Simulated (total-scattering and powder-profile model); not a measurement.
# Preferred orientation in the powder pattern of Cu₂SO₄

Cu₂SO₄ (space group Fddd, No. 70), a = 4.606 Å, b = 10.871 Å and c = 15.014 Å (computed by DFT). The lines were simulated for Cu Kα₁ radiation, once for crystallites that point in all directions alike and once for a sample with a preferred orientation. Lines that stand closer than their width are drawn as one, and each pattern is scaled to its own strongest.

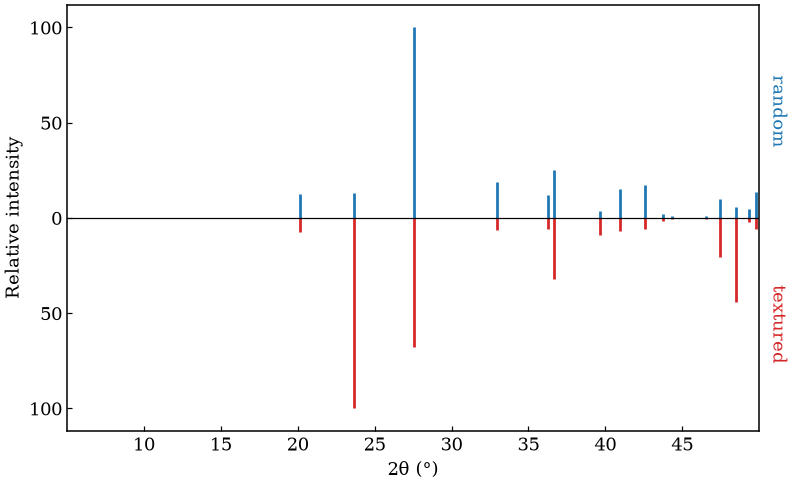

The clearest sign is the peak at 23.7°, (004): 13 % of the strongest in the random powder, 100 % in the textured one. The texture follows the March–Dollase function with parameter 0.5, under 1: crystallites lie mostly with (001) planes parallel to the sample's surface, as plates do, and reflections of planes near to them gain. The structure is taken as given: this run doesn't tell whether it is the form that the compound takes at room conditions.
